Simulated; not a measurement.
**Single-point calculation, with input and output: CH$_{4}$O$_{3}$W**

The run: single-point calculation of CH$_{4}$O$_{3}$W. Method and program: RKS r2SCANh-d4/def2-TZVPP.

Some settings of this run were made unusual or wrong on purpose. The geometry was changed on purpose from one at this level: PBE0-D4/def2-TZVP.

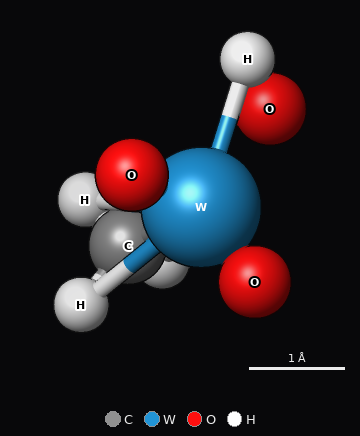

**Figure 1.** The structure (ball-and-stick view, seen at a tilt). Sticks mark near contacts. Bond lengths as drawn: C–H 0.68 to 0.83 Å, C–W 1.41 Å, H–O 0.62 Å, H–W 1.64 to 1.84 Å and O–W 0.99 to 1.09 Å.

## Input
```yaml
crystal:
  periodic: [false, false, false]
  atoms:
    - {symbol: C, position_ang: [-0.646059, -0.504329, -0.328051]}
    - {symbol: W, position_ang: [0.544011, 0.125151, 0.091304]}
    - {symbol: O, position_ang: [0.862633, -0.453375, 0.958483]}
    - {symbol: O, position_ang: [1.103479, 0.146088, -0.721342]}
    - {symbol: O, position_ang: [0.182821, 1.350656, 0.478844]}
    - {symbol: H, position_ang: [-0.448197, -1.284432, -0.539592]}
    - {symbol: H, position_ang: [-1.151155, -0.569991, 0.160605]}
    - {symbol: H, position_ang: [-0.970269, -0.177246, -0.824438]}
    - {symbol: H, position_ang: [0.195051, 1.376945, 1.099657]}
basis:
  gaussian: {orbitals: def2-TZVPP, fitting: {mean_field: def2-universal-jkfit}}
hamiltonian: {xc: {name: r2SCANh}, dispersion: d4}
```

Hardware: 4 threads of Arm Neoverse V2, 23 GiB of memory available, shared host.

Launch command:
```bash
dft run in.yaml --threads 4 --pin off --events-out ev --progress --plain --max-ram 10444MiB
```

## What the program printed
```
Functional definition: r2SCANh
  name "r2SCANh"
  cite "Bursch, Neugebauer, Ehlert & Grimme, J. Chem. Phys. 156, 134105 (2022) doi:10.1063/5.0086040"
  cite "Furness, Kaplan, Ning, Perdew & Sun, J. Phys. Chem. Lett. 11, 8208 (2020) doi:10.1021/acs.jpclett.0c02405"
  cite "Furness, Kaplan, Ning, Perdew & Sun, J. Phys. Chem. Lett. 11, 9248 (2020) doi:10.1021/acs.jpclett.0c03077"
  parent r2scan
  parameter a = 0.1
  parameter k0 = 0.174
  parameter k1 = 0.065
  parameter a1 = 4.9479
  exchange = (1 - a)*r2scan_x(k0 = k0, k1 = k1, a1 = a1) + a*exact_x
  correlation = r2scan_c
605 factors; integrals over basis functions are off by at most 8.7e-1 eV
mean field evaluation 1: about -8876.2128 eV, gradient 1.6e2 eV
mean field evaluation 2: about -8695.8278 eV, gradient 3.0e2 eV
mean field evaluation 4: about -8914.3945 eV, gradient 2.0e1 eV
mean field evaluation 8: about -8915.1794 eV, gradient 4.9e-1 eV
mean field evaluation 16: about -8915.1712 eV, gradient 2.9e-4 eV
mean field -8915.17122553 eV, -327.6264996181 hartree, gradient 3.5e-5 eV, S^2 0.000000; 0 other end points of the search recorded, 0 dependent functions left out
reference -8915.17124230 eV, -327.6265002343 hartree; 24, 24 occupied and 212, 212 virtual orbitals, 605 factors
Total energy: -8915.24171073 eV, -327.6290899014 hartree
```

## Outcome

```json
{"quantity": "outcome", "value": "converged"}
{"quantity": "total energy", "value": "−8915.2417 eV"}
{"quantity": "mean-field energy", "value": "−8915.1712 eV"}
{"quantity": "dispersion energy", "value": "−0.0705 eV"}
{"quantity": "SCF solution under orbital rotations", "value": "stable"}
{"quantity": "wall time", "value": "4 s (CPU time 15 s)"}
{"quantity": "peak memory", "value": "0.47 GiB"}
```

## What went wrong

A setting was made wrong on purpose: squeeze. The run converged all the same; its numbers are those of the faulty input and shouldn't be used.
